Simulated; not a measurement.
**Angle-resolved view of monolayer FeSi2Se4**

Aim: the bands that angle-resolved photoemission would see on monolayer FeSi2Se4, and the vacuum level.

Calculated with an electronic-structure code; DFT, PBE, plane-wave PAW, default files, scalar-relativistic, in the first sound run; inputs show where later runs differ.

### Step 1. Set-up

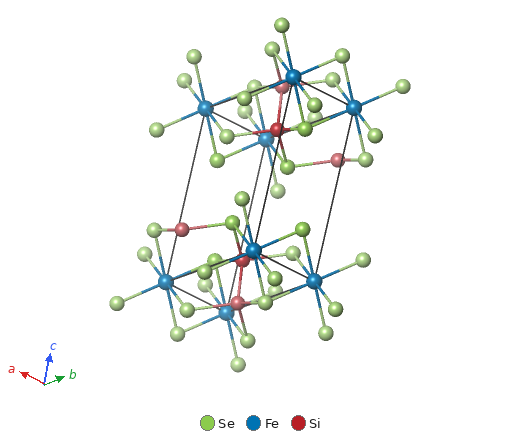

The cell as given, from a free direction (selenium green, iron blue, silicon red). Some periodic images of atoms are drawn too.

### Step 2. The crystal that the slab is cut from

The crystal itself, as given and without relaxation, is the reference for what the surface changes.

input.yaml

```yaml
crystal:
  lattice:
    - [3.6047694431, 0.0, 0.0]
    - [0.007115915, 6.5134065113, 0.0]
    - [1.7364340422, 2.9451384541, 7.3724996877]
  atoms:
    - { symbol: Se, position: [0.391662, 0.036839, 0.22336] }
    - { symbol: Se, position: [0.872507, 0.550173, 0.265087] }
    - { symbol: Se, position: [0.608338, 0.963161, 0.77664] }
    - { symbol: Se, position: [0.127493, 0.449827, 0.734913] }
    - { symbol: Fe, position: [0.0, 0.0, 0.0], spin: 3.0 }
    - { symbol: Si, position: [0.423912, 0.405531, 0.153936] }
    - { symbol: Si, position: [0.576088, 0.594469, 0.846064] }
magnetization:
  spin_polarized: true
kpoints:
  mp_grid: { grid: [6, 4, 4] }
scf:
  occupations: { method: fermi_dirac, width: 0.05 }
  n_extra_bands: 4
hamiltonian:
  xc: pbe
  pseudopotentials: { kind: paw }
output:
  forces: true
  stress: true
```

Command:

```sh
$ dft run input.yaml --threads 8 --pin off --max-ram 20480MiB --backend cpu --events-out ev --progress --plain --runs-dir out
```

Numbers of over 12 decimals in the logs are rounded to 6 here.

What it wrote:

```text
Warning: the band count 48 (scf.n_extra_bands) hosts the net moment |M| = 3.0000 μB (N_el = 88) but caps the reachable moment at 2·n_bands − N_el = 8.0000 μB, below the 55 bands that the automatic rule leaves for it — a moment growing past the seed, or the majority channel's smearing tail, pins there with fewer empty majority states than that count leaves; raise or omit scf.n_extra_bands unless the cap is intended
scf.n_extra_bands = 4 over 44 filled bands (N_el = 88.0): the run solves 48 bands
Engine: dft, aarch64-unknown-linux-gnu
Pseudopotentials: kind: paw
Pseudopotential: Se, paw, valence charge 16, recommended cutoff 420 eV (normal), Se.paw
Pseudopotential: Fe, paw, valence charge 16, recommended cutoff 420 eV (normal), Fe.paw
Pseudopotential: Si, paw, valence charge 4, recommended cutoff 420 eV (normal), Si.paw
Functional definition: PBE
  parameter kappa = 0.804
  parameter beta = 0.066725
  exchange = pbe_x(kappa = kappa, mu = beta*pi^2/3)
  correlation = pbe_c(beta = beta)
Crystal: 7 atoms, lattice volume = 173.101 Å³
Basis set: ecut = 420 eV, 3353 PW (Γ), exchange–correlation on 50×90×120 points (8 copies of the dense FFT grid, shifted against one another)
Bands: 48, of which v1, the nominal top of the filled ones, is band 44 counted from 1 (43 counted from 0)
Symmetry: 2 space group operations
Space group: P-1 (ITA 2), of the structure as read, at distance tolerance 5.6e-5 Å
Magnetic group: BNS 2.4 (UNI 4), of the structure as read, at distance tolerance 5.6e-5 Å
k-points: 52 of 96
Non-local potential: Se, projectors of the file, l = 0: 2, l = 1: 2, l = 2: 3, l = 3: 1
Non-local potential: Fe, projectors of the file, l = 0: 3, l = 1: 2, l = 2: 3, l = 3: 1
Non-local potential: Si, projectors of the file, l = 0: 2, l = 1: 2, l = 2: 2
PAW form: soft (Blöchl's): semilocal exchange-correlation on the pseudo side does not see the compensation charge
PAW one-centre angular grid: Se, 590 points (default); XC on 64 Gauss nodes
PAW one-centre angular grid: Fe, 590 points (default); XC on 64 Gauss nodes
PAW one-centre angular grid: Si, 110 points (default); XC on 64 Gauss nodes
Initial density: superposition of atomic densities (chi_scale 0.1, normalization cell, long waves kept (reshape's long-wave potential 0.13 eV rms))
Starting moments: Σ|m| = 3 μB on 1 of 7 sites
Initial wavefunctions: pseudopotential atomic-orbital guess
Functional: x = pbe(κ = 0.804, μ = 0.219515), c = pbe(β = 0.066725)
SCF iter   1: F=—  HF=-27630.185551 eV  |F-HF|=—  |Δ(HF+E_count)|=         —  Δρ=4.24e-2 (↑4.24e-2 ↓3.40e-2)  dr2=1.51e1  dr2_m=1.07e-1  M=3.221 μB ∫|m|=3.235 μB  β_m=0.30  ethr=3.10e-3  ⟨swp⟩=5.8  Hψ=19517  notcnv=0
Mixer restart at iter 1: flushing history
preconditioner: auto → Kerker (q_TF=auto, 2.437 Å⁻¹)  [metal: Δε(μ)=0.004 eV  Ē_g=6.895 eV  σ=0.050 eV  W_gap=0.02  n_scr=42 (ndim 8)  ℏωp=17.8 eV  f_vac=0.107  D(μ)=9.83/eV (n_scr^D=90)]
spin=Collinear: Kerker preconditioning applied to the charge; magnetization (m = ρ↑ − ρ↓) channel mixes plain (no charge-response kernel on spin).
SCF iter   2: F=—  HF=-27630.830476 eV  |F-HF|=—  |Δ(HF+E_count)|=   6.45e-1  Δρ=2.19e-2 (↑2.19e-2 ↓1.68e-2)  dr2=4.23e0  dr2_m=2.18e-1  M=3.625 μB ∫|m|=3.648 μB  β_m=0.37  ethr=3.10e-3  ⟨swp⟩=2.7  Hψ=11583  notcnv=0
SCF iter   3: F=—  HF=-27630.609920 eV  |F-HF|=—  |Δ(HF+E_count)|=   2.21e-1  Δρ=1.20e-2 (↑1.20e-2 ↓1.12e-2)  dr2=2.20e0  dr2_m=5.34e-2  M=3.623 μB ∫|m|=3.659 μB  β_m=0.53  ethr=3.10e-3  ⟨swp⟩=1.9  Hψ=6694  notcnv=0
SCF iter   4: F=—  HF=-27630.143264 eV  |F-HF|=—  |Δ(HF+E_count)|=   4.67e-1  Δρ=5.66e-3 (↑4.89e-3 ↓5.66e-3)  dr2=2.90e-1  dr2_m=4.14e-3  M=3.647 μB ∫|m|=3.732 μB  β_m=0.76  ethr=2.50e-3  ⟨swp⟩=3.0  Hψ=7294  notcnv=0
SCF iter   5: F=—  HF=-27630.231462 eV  |F-HF|=—  |Δ(HF+E_count)|=   8.82e-2  Δρ=4.48e-3 (↑1.82e-3 ↓4.48e-3)  dr2=5.69e-2  dr2_m=1.12e-2  M=3.699 μB ∫|m|=3.782 μB  β_m=0.88  ethr=3.29e-4  ⟨swp⟩=2.3  Hψ=7853  notcnv=0
SCF iter   6: F=—  HF=-27630.238655 eV  |F-HF|=—  |Δ(HF+E_count)|=   7.19e-3  Δρ=2.29e-3 (↑9.21e-4 ↓2.29e-3)  dr2=1.53e-2  dr2_m=1.82e-3  M=3.696 μB ∫|m|=3.772 μB  β_m=0.90  ethr=6.46e-5  ⟨swp⟩=2.0  Hψ=9259  notcnv=0
SCF iter   7: F=—  HF=-27630.241990 eV  |F-HF|=—  |Δ(HF+E_count)|=   3.34e-3  Δρ=2.31e-3 (↑4.92e-4 ↓2.31e-3)  dr2=1.08e-2  dr2_m=2.06e-3  M=3.685 μB ∫|m|=3.759 μB  β_m=0.95  ethr=1.74e-5  ⟨swp⟩=2.0  Hψ=10276  notcnv=0
SCF iter   8: F=—  HF=-27630.243811 eV  |F-HF|=—  |Δ(HF+E_count)|=   1.82e-3  Δρ=1.14e-3 (↑2.34e-4 ↓1.14e-3)  dr2=2.45e-3  dr2_m=6.11e-4  M=3.692 μB ∫|m|=3.763 μB  β_m=0.98  ethr=1.23e-5  ⟨swp⟩=2.0  Hψ=9999  notcnv=0
SCF iter   9: F=—  HF=-27630.244257 eV  |F-HF|=—  |Δ(HF+E_count)|=   4.46e-4  Δρ=3.33e-4 (↑1.43e-4 ↓3.33e-4)  dr2=1.73e-4  dr2_m=7.05e-5  M=3.693 μB ∫|m|=3.765 μB  β_m=0.99  ethr=2.78e-6  ⟨swp⟩=2.4  Hψ=10052  notcnv=0
SCF iter  10: F=—  HF=-27630.244383 eV  |F-HF|=—  |Δ(HF+E_count)|=   1.26e-4  Δρ=2.48e-4 (↑1.60e-4 ↓2.48e-4)  dr2=2.70e-4  dr2_m=4.76e-6  M=3.693 μB ∫|m|=3.764 μB  β_m=0.99  ethr=1.96e-7  ⟨swp⟩=2.0  Hψ=10066  notcnv=0
SCF iter  11: F=—  HF=-27630.244357 eV  |F-HF|=—  |Δ(HF+E_count)|=   2.64e-5  Δρ=6.44e-5 (↑2.73e-5 ↓6.44e-5)  dr2=4.17e-6  dr2_m=2.51e-6  M=3.694 μB ∫|m|=3.765 μB  β_m=0.99  ethr=1.96e-7  ⟨swp⟩=2.0  Hψ=9642  notcnv=0
SCF iter  12: F=—  HF=-27630.244358 eV  |F-HF|=—  |Δ(HF+E_count)|=   1.40e-6  Δρ=2.40e-5 (↑1.22e-5 ↓2.40e-5)  dr2=3.01e-6  dr2_m=8.78e-8  M=3.694 μB ∫|m|=3.765 μB  β_m=1.00  ethr=4.73e-9  ⟨swp⟩=2.0  Hψ=9650  notcnv=0
SCF iter  13: F=—  HF=-27630.244359 eV  |F-HF|=—  |Δ(HF+E_count)|=   4.78e-7  Δρ=1.15e-5 (↑7.70e-6 ↓1.15e-5)  dr2=3.50e-7  dr2_m=6.63e-8  M=3.694 μB ∫|m|=3.765 μB  β_m=0.89  ethr=3.42e-9  ⟨swp⟩=2.0  Hψ=9583  notcnv=0
SCF iter  14: F=—  HF=-27630.244359 eV  |F-HF|=—  |Δ(HF+E_count)|=   5.92e-8  Δρ=6.79e-6 (↑4.83e-6 ↓6.79e-6)  dr2=1.54e-7  dr2_m=1.47e-8  M=3.694 μB ∫|m|=3.765 μB  β_m=0.80  ethr=3.98e-10  ⟨swp⟩=2.0  Hψ=9637  notcnv=0
SCF iter  15: F=-27630.244359 eV  HF=-27630.244359 eV  |F-HF|=2.68e-8  |Δ(HF+E_count)|=   1.10e-8  Δρ=5.93e-6 (↑1.30e-6 ↓5.93e-6)  dr2=5.85e-8  dr2_m=1.51e-8  M=3.694 μB ∫|m|=3.765 μB  ethr=1.14e-10  ⟨swp⟩=2.0  Hψ=19239  notcnv=0
SCF 1 converged in 15 iterations: F = -27630.244359 eV  dr2 = 5.85e-8
  greatest PAW one-centre occupation: 1.004 electrons in one spin orbital (limit 2), on the Fe atom at site 4 (counted from 0), in its partial waves of l = 1
SCF converged after 15 iterations
Magnetization: 3.6942 μB (45.8471 up, 42.1529 down)
Absolute magnetization: 3.7538 μB (∫|ρ↑−ρ↓|, with the PAW one-centre terms)
Spin contamination: 0.0596 ħ² per cell (⟨S²⟩ above its minimum at these occupations)
Per-site moments (μB) at R_I (Å): [(0.046075, 0.930522), (0.034500, 0.967420), (0.046075, 0.930522), (0.034500, 0.967420), (3.227781, 1.072306), (0.00324742, 0.930522), (0.00324742, 0.930522)]
Free energy (F): -27630.244359 eV
Harris-Foulkes:  -27630.244359 eV  (|F-HF|=2.68e-8)
Internal energy: -27630.227027 eV  (E = F + TS)
E sigma→0 (E₀):  -27630.235693 eV
Entropy (-TS):   -0.017331 eV (-2.476 meV/atom)
Fermi energy:    7.183042 eV
--- Per-component energies (eV) ---
  E_band       = -2016.241243
  E_kinetic    = 896.853473
  E_local      = -15072.140176  (includes V_loc(G=0)·N_el)
  E_nonlocal   = -2101.937969
  E_hartree    = 7165.112809
  E_xc         = -641.466270
  E_vxc        = -632.961200  (∫ρ·V_xc dr)
  E_paw        = -10042.274286  (= ΣΔE_a)
  E_vpaw       = 563.736402  (= ΣTr[D̂ρ^β])
  E_aug_tail   = -0.001511  (compensation charges beyond the density's cutoff)
  E_ewald      = -7834.373097
  E_smearing   = -0.017331  (= −TS)
  E_closure    = -0.000000  (closes the sum)
  Σ components = -27630.244359   (vs F -27630.244359, Δ=0.00e0)
--- Forces (eV/Å), atoms counted from 1 ---
  atom   1  Se     0.00440633    -0.07074620    -0.11874622
  atom   2  Se    -0.06304474    -0.01637745    -0.02018856
  atom   3  Se    -0.00440633     0.07074620     0.11874622
  atom   4  Se     0.06304474     0.01637745     0.02018856
  atom   5  Fe     0.00000000     0.00000000     0.00000000
  atom   6  Si     0.06606514    -0.03074486     0.15536919
  atom   7  Si    -0.06606514     0.03074486    -0.15536919
  max |Σ_I F_I| component: 2.78e-17 eV/Å
--- Stress (GPa, compression-positive) ---
       -0.364823      -0.124285      -0.037001
       -0.124233       0.175376      -0.254241
       -0.036976      -0.254224       0.477588
  P = ⅓ Tr σ = 0.0960 GPa (0.960 kbar)
```

Run time: 13 s. Hardware: 8 threads of Arm Neoverse V2, shared host; peak memory 1.1 GiB; 89 s of CPU time.

This step gave:

```
free energy             : -27630.2444 eV
energy at zero smearing : -27630.2357 eV
smearing term TS        : 0.01733 eV
Fermi energy            : 7.183 eV
magnetization           : 3.694 μB
absolute magnetization  : 3.754 μB
site moments            : 0.04607, 0.03450, 0.04607, 0.03450, 3.228, 0.003247, 0.003247 μB
symmetry operations     : 2
pressure                : 0.09605 GPa
```

This run is spin-polarised, with a net moment of 3.69 μB a cell.

### Step 3. Relaxing the atoms

System of this step: FeSi2Se4. The cell holds 7 atoms: 4 Se, 2 Si and 1 Fe. Its edges and angles: a = 3.605 Å, b = 6.513 Å, c = 18.909 Å, α = 90.0°, β = 90.0°, γ = 89.9°. It derives from FeSi2Se4. How the cell was made: sheets cut from a layered crystal; 1 sheet. Regions: L1, 2 atoms (2 Se); L2, 1 atom (1 Si); L3, 1 atom (1 Fe); in, 1 atom (1 Si); rest, 2 atoms (2 Se). Vacuum lies along c.

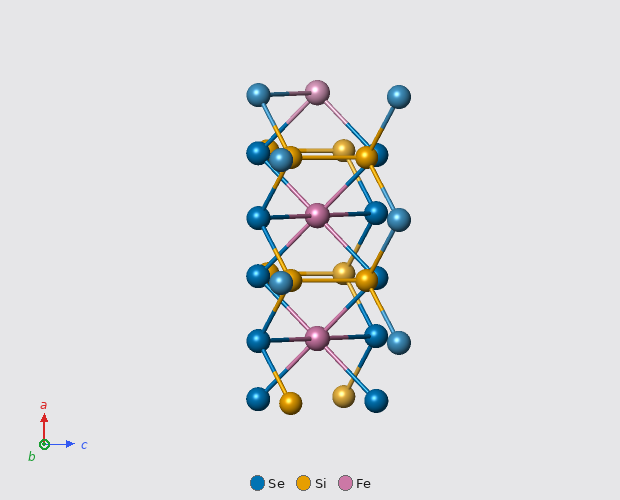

The cell of this step (selenium blue, silicon orange, iron pink). 2×1×1 cells are drawn. Some periodic images of atoms are drawn too.

Levels and vacuum steps follow bond lengths, so the atoms are relaxed first. A dispersion term is on.

input.yaml

```yaml
crystal:
  lattice:
    - [3.604769443, 0.0, 0.0]
    - [0.007115915, 6.513406511, 0.0]
    - [0.0, 0.0, 18.9087076494]
  atoms:
    - { symbol: Se, position: [0.480776033, 0.12220184, 0.603357345] }
    - { symbol: Se, position: [0.97986819, 0.590000326, 0.587088] }
    - { symbol: Si, position: [0.978738297, 0.92730118, 0.560019602] }
    - { symbol: Fe, position: [0.480812018, 0.452165614, 0.5], spin: 3.0 }
    - { symbol: Si, position: [0.982885739, 0.977030048, 0.439980398] }
    - { symbol: Se, position: [0.981755846, 0.314330902, 0.412912] }
    - { symbol: Se, position: [0.480848003, 0.782129388, 0.396642655] }
magnetization:
  spin_polarized: true
kpoints:
  mp_grid: { grid: [8, 6, 1] }
scf:
  occupations: { method: fermi_dirac, width: 0.05 }
  n_extra_bands: 8
hamiltonian:
  xc: pbe
  pseudopotentials: { kind: paw }
  dispersion: d3bj
output:
  forces: true
  write_potential: true
  volumetric_format: []
relax:
  f_tol: 0.03
  max_steps: 45
```

What it wrote:

```text
[...]
Crystal: 7 atoms, lattice volume = 443.964 Å³
Basis set: ecut = 420 eV, 8623 PW (Γ), exchange–correlation on 50×90×256 points (8 copies of the dense FFT grid, shifted against one another)
Bands: 52, of which v1, the nominal top of the filled ones, is band 44 counted from 1 (43 counted from 0)
Symmetry: 2 space group operations
[...]
k-points: 26 of 48
[...]
Starting moments: Σ|m| = 3 μB on 1 of 7 sites
[...]
iter 1 solved again at ethr=2.27e-3 eV; its pass at ethr=3.10e-3 eV (dr2=2.00e0 eV) is discarded
SCF iter   1: F=—  HF=-27631.657399 eV  |F-HF|=—  |Δ(HF+E_count)|=         —  Δρ=1.73e-2 (↑1.73e-2 ↓1.37e-2)  dr2=2.01e0  dr2_m=5.60e-1  M=3.720 μB ∫|m|=3.747 μB  β_m=0.30  ethr=2.27e-3  ⟨swp⟩=1.0  Hψ=15290  notcnv=0
[...]
spin=Collinear: LDOS preconditioning applied to the charge; magnetization (m = ρ↑ − ρ↓) channel mixes plain (no charge-response kernel on spin).
SCF iter   2: F=—  HF=-27631.784758 eV  |F-HF|=—  |Δ(HF+E_count)|=   1.27e-1  Δρ=1.15e-2 (↑1.06e-2 ↓1.15e-2)  dr2=7.30e-1  dr2_m=3.10e-1  M=3.754 μB ∫|m|=3.792 μB  β_m=0.54  ethr=2.27e-3  ⟨swp⟩=2.8  Hψ=3440  notcnv=0
[...]
SCF iter  15: F=-27632.054676 eV  HF=-27632.054692 eV  |F-HF|=1.52e-5  |Δ(HF+E_count)|=   2.35e-5  Δρ=4.42e-5 (↑2.58e-5 ↓4.42e-5)  dr2=1.74e-5  dr2_m=9.13e-7  M=3.764 μB ∫|m|=3.836 μB  ethr=2.56e-8  ⟨swp⟩=10.0  Hψ=24164  notcnv=0
at 3 of the mixer's solves, the last at iteration 10, it left a direction of its history that read negative out of its fit and stepped the other way along it
SCF 1 converged in 15 iterations: F = -27632.054676 eV  dr2 = 1.74e-5
[...]
relax step   1: F+E_penalty+E_count = -27632.05467630 eV  Δ(F+E_penalty+E_count) = +0.000e0 eV  max|allowed force component| = 1.729e-1 eV/Å  Δτ_max = 0.0000 Å  (15 SCF iters, dr2 threshold 2.25e-5 eV, accepted)
[...]
Starting moments: Σ|m| = 3 μB on 1 of 7 sites; this step starts from the density that it was given
[...]
SCF iter   7: F=-27632.061748 eV  HF=-27632.061748 eV  |F-HF|=1.33e-7  |Δ(HF+E_count)|=   1.09e-6  Δρ=1.43e-5 (↑3.15e-6 ↓1.43e-5)  dr2=2.26e-7  dr2_m=2.66e-7  M=3.748 μB ∫|m|=3.820 μB  ethr=3.43e-10  ⟨swp⟩=7.8  Hψ=19237  notcnv=0
SCF 2 converged in 7 iterations: F = -27632.061748 eV  dr2 = 2.26e-7
relax step   2: F+E_penalty+E_count = -27632.06174838 eV  Δ(F+E_penalty+E_count) = -7.072e-3 eV  max|allowed force component| = 3.426e-2 eV/Å  Δτ_max = 0.0337 Å  (7 SCF iters, dr2 threshold 1.87e-6 eV, accepted)
SCF iter   1: F=—  HF=-27632.062523 eV  |F-HF|=—  |Δ(HF+E_count)|=         —  Δρ=9.86e-5 (↑9.55e-5 ↓9.86e-5)  dr2=1.56e-4  dr2_m=2.27e-6  M=3.748 μB ∫|m|=3.819 μB  β_m=0.65  ethr=2.15e-6  ⟨swp⟩=2.1  Hψ=5021  notcnv=0  defer=78
[...]
SCF iter   6: F=-27632.062306 eV  HF=-27632.062306 eV  |F-HF|=9.38e-9  |Δ(HF+E_count)|=   1.13e-7  Δρ=3.08e-6 (↑9.83e-7 ↓3.08e-6)  dr2=1.23e-8  dr2_m=1.28e-8  M=3.748 μB ∫|m|=3.819 μB  ethr=1.14e-10  ⟨swp⟩=7.0  Hψ=18421  notcnv=0
SCF 3 converged in 6 iterations: F = -27632.062306 eV  dr2 = 1.23e-8
relax step   3: F+E_penalty+E_count = -27632.06230598 eV  Δ(F+E_penalty+E_count) = -5.576e-4 eV  max|allowed force component| = 1.886e-2 eV/Å  Δτ_max = 0.0087 Å  (6 SCF iters, accepted)
NSCF: frozen V_eff on 26 k-points
the band table was solved once a step of the walk had ended and its energy, with any forces and stress, was formed, with the checks that follow a solve (13470 applications of the Hamiltonian). They found nothing against the state; the energy, forces and stress were not computed again (output.eigenvalues in the input reference)
WARN: The output density's exchange-correlation potential varies sharply where the density is thin. Do not read a vacuum level from v_tot or v_xc, or from such a field of the output density. On a cell that repeats whose density bears no net charge and no dipole along the vacuum's axis use v_es (v_loc + v_h of the components); under efield.dipole_correction with no amplitude use v_es + v_field, which holds any externa [...]
SCF converged after 6 iterations
Magnetization: 3.7477 μB (45.8738 up, 42.1262 down)
Absolute magnetization: 3.8065 μB (∫|ρ↑−ρ↓|, with the PAW one-centre terms)
[...]
Per-site moments (μB) at R_I (Å): [(0.035908, 0.968473), (0.052539, 0.929941), (0.00369693, 0.929941), (3.231562, 1.062713), (0.00369693, 0.929941), (0.052539, 0.929941), (0.035908, 0.968473)]
Free energy (F): -27632.062306 eV
[...]
Internal energy: -27632.044171 eV  (E = F + TS)
E sigma→0 (E₀):  -27632.053239 eV
Entropy (-TS):   -0.018135 eV (-2.591 meV/atom)
Fermi energy:    -0.105908 eV
[...]
--- Forces (eV/Å), atoms counted from 1 ---
  atom   1  Se    -0.01359275    -0.01278092     0.00929984
  atom   2  Se     0.00032096    -0.00999446    -0.00220821
  atom   3  Si     0.01886123     0.01238100     0.00094478
  atom   4  Fe     0.00000000     0.00000000     0.00000000
  atom   5  Si    -0.01886123    -0.01238100    -0.00094478
  atom   6  Se    -0.00032096     0.00999446     0.00220821
  atom   7  Se     0.01359275     0.01278092    -0.00929984
  max |Σ_I F_I| component: 1.73e-18 eV/Å
--- Band table (eV; the first three rows and the last of 52) ---
  k-point 0 ↑: bands = [... 40 lower, -2.1238, -2.1176, -2.0167, -1.1291, -0.9143, 0.1780, 0.6429, 0.9642, ... 4 higher]
  k-point 1 ↑: bands = [... 40 lower, -2.5241, -2.1275, -1.8947, -1.2104, -1.1043, 0.1391, 0.8281, 1.0906, ... 4 higher]
  k-point 2 ↑: bands = [... 40 lower, -2.3757, -2.1258, -1.5784, -1.4805, -1.3807, 0.0736, 0.9391, 1.2264, ... 4 higher]
  k-point 25 ↓: bands = [... 40 lower, -2.3260, -0.6382, -0.1177, 0.6922, 0.7552, 1.3150, 1.3356, 1.7321, ... 4 higher]
--- Relaxed structure (3 steps of the walk, 3 accepted, 0 SCFs on fresh bases) ---
  F+E_penalty+E_count = -27632.06230598 eV   max|allowed force component| = 1.886e-2 eV/Å
  atoms:
    - { symbol: Se, position: [0.480290, 0.121570, 0.602780] }
    - { symbol: Se, position: [0.980585, 0.588032, 0.585374] }
    - { symbol: Si, position: [0.979967, 0.926228, 0.560012] }
    - { symbol: Fe, position: [0.480812, 0.452165614, 0.5] }
    - { symbol: Si, position: [0.981657, 0.978103, 0.439988] }
    - { symbol: Se, position: [0.981039, 0.316299, 0.414626] }
    - { symbol: Se, position: [0.481334, 0.782761, 0.397220] }
```

Run time: 38 s. Hardware: 8 threads; peak memory 1.9 GiB; 4.7 min of CPU time.

Relaxation path:

| step | energy less that of the first step (eV) | largest force component (eV/Å) |
| --- | --- | --- |
| 1 | 0.0000 | 0.1729 |
| 2 | -0.0071 | 0.0343 |
| 3 | -0.0076 | 0.0189 |

The run keeps the 2 symmetry operations that it works with, so distortions that break them were not tested.

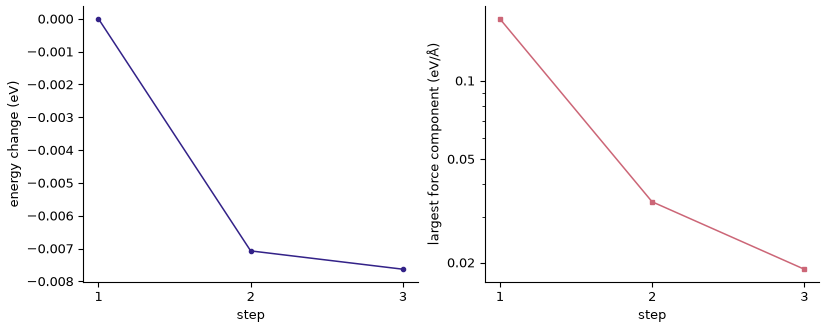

Energy and largest force along the relaxation.

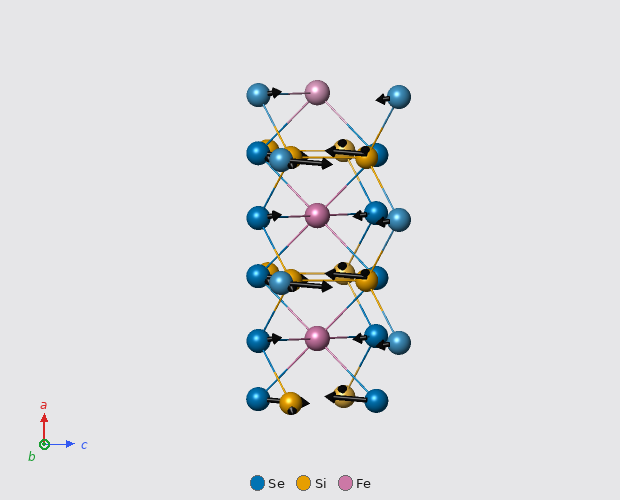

Displacements in the relaxation, exaggerated; the longest in the cell stands for 0.03 Å. 2×1×1 cells are drawn. Some periodic images of atoms are drawn too.

The atoms that moved most (Å):

```
atom      dx      dy      dz  length
 Se6  -0.003   0.013   0.032   0.035
 Se2   0.003  -0.013  -0.032   0.035
 Se7   0.002   0.004   0.011   0.012
 Se1  -0.002  -0.004  -0.011   0.012
 Si5  -0.004   0.007   0.000   0.008
 Si3   0.004  -0.007   0.000   0.008
```

Final coordinates:

```cif
data_structure
_symmetry_space_group_name_H-M 'P 1'
_symmetry_Int_Tables_number 1
_cell_length_a 3.6048
_cell_length_b 6.5134
_cell_length_c 18.9087
_cell_angle_alpha 90.000
_cell_angle_beta 90.000
_cell_angle_gamma 89.937
_cell_volume 443.96
loop_
_atom_site_label
_atom_site_type_symbol
_atom_site_fract_x
_atom_site_fract_y
_atom_site_fract_z
_atom_site_occupancy
Se1 Se 0.48029 0.12157 0.60278 1
Se2 Se 0.98059 0.58803 0.58537 1
Si3 Si 0.97997 0.92623 0.56001 1
Fe4 Fe 0.48081 0.45217 0.50000 1
Si5 Si 0.98166 0.97810 0.43999 1
Se6 Se 0.98104 0.31630 0.41463 1
Se7 Se 0.48133 0.78276 0.39722 1
```

This step gave:

```yaml
free_energy: -27632.0623 eV
energy_at_zero_smearing: -27632.0532 eV
smearing_term_ts: 0.01813 eV
fermi_energy: -0.1059 eV
magnetization: 3.748 μB
absolute_magnetization: 3.807 μB
site_moments: 0.03591, 0.05254, 0.003697, 3.232, 0.003697, 0.05254, 0.03591 μB
work_function_upper_face: 4.739 eV
work_function_lower_face: 4.739 eV
```

The relaxation ends 1.1 meV an atom lower, with a largest force component of 0.019 eV/Å.

[end of part 1 of 3]

[Logs are printed without paths, hosts, clocks, repeated set-up lines and the standing remarks that a program may print on its own settings, such as how far it seeks lower states.]

[Hosts, paths, dates, database ids (printed as entryN), source tags and the programs' standing remarks are cut or masked in the printed files.]

[Maps of the electrostatic potential energy from the program leave out the sawtooth potential of an applied field or a dipole correction, so their vacuum need not be flat; work functions include it.]
